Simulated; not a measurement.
# Monolayer T-CdCl2 in a field along the normal: induced dipole (PBEsol)

A gate puts a field across monolayer T-CdCl2. How large is the induced dipole, and what happens to the gap?

All values are computed: unnamed code, PBEsol, plane waves, no spin–orbit coupling; sawtooth field with a dipole correction, atoms held at their zero-field places, cell area 12.84 Å². The field is the one in the vacuum. Energy changes count from the zero-field run.

| field (V/Å) | dipole (e·Å) | energy change (meV) | gap on the path (eV) |
| --- | --- | --- | --- |
| 0.05 | 0.014 | -0.3 | 3.99 |
| 0.1 | 0.028 | -1.4 | 3.99 |
| 0.2 | 0.056 | -5.6 | 3.98 |
| 0.3 | ? | ? | ? |
| 0.4 | 0.112 | -22.3 | 3.96 |

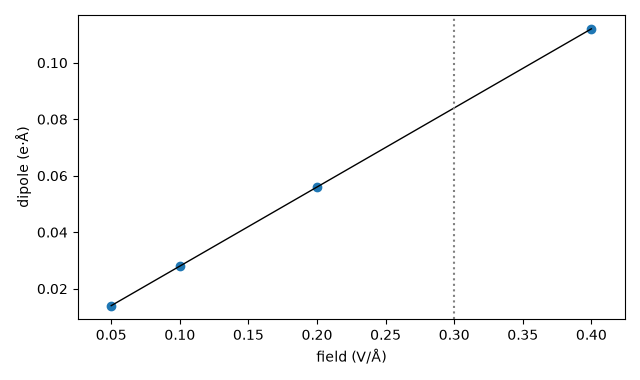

The shown rows (points), the fit (line) and the place of the withheld row (dotted).

**Fit.** A least-squares line through the shown values, as rounded, is dipole = 0.000 + 0.28 × field (V/Å); it misses them by 0.000 e·Å at most. The fit misses the rows by 0.000 e·Å on average, and their plain mean by 0.032 e·Å, so the fit does better. The slope is the electronic polarisability of the cell, α = 0.28 e·Å²/V. It also sets the energy, −αF²/2 for a sheet without a dipole of its own: -22.4 meV at 0.4 V/Å. From the weakest to the strongest field the gap on the path changes by -0.03 eV.

**The withheld row.** The prediction is 0.000 + 0.28 × (0.3) = 0.084 e·Å. The run gave dipole 0.084 e·Å, energy change -12.5 meV, gap on the path 3.97 eV. The miss in dipole is +0.000 e·Å, within the scatter of the fitted rows. The mean of the shown rows would have missed by +0.031 e·Å.

Ions don't move, so the lattice part of the screening is missing; semilocal functionals overestimate polarisabilities somewhat.

Measured cost of this study's runs, whether or not they are used above (CdCl2, 3 atoms, cutoff 420 eV), all on 4 threads of Arm Neoverse V2, shared host:

| run | level | k-mesh | runs | wall time |
| --- | --- | --- | --- | --- |
| relaxation of atoms | PBEsol+D3(BJ) | 6×6×1 | 1 | 2.4 s |
| SCF, states at listed k-points and DOS | PBEsol | 12×12×1 | 1 | 3.6 s |
| SCF and bands | PBEsol | 12×12×1 | 5 | 6.7 to 6.8 s each |
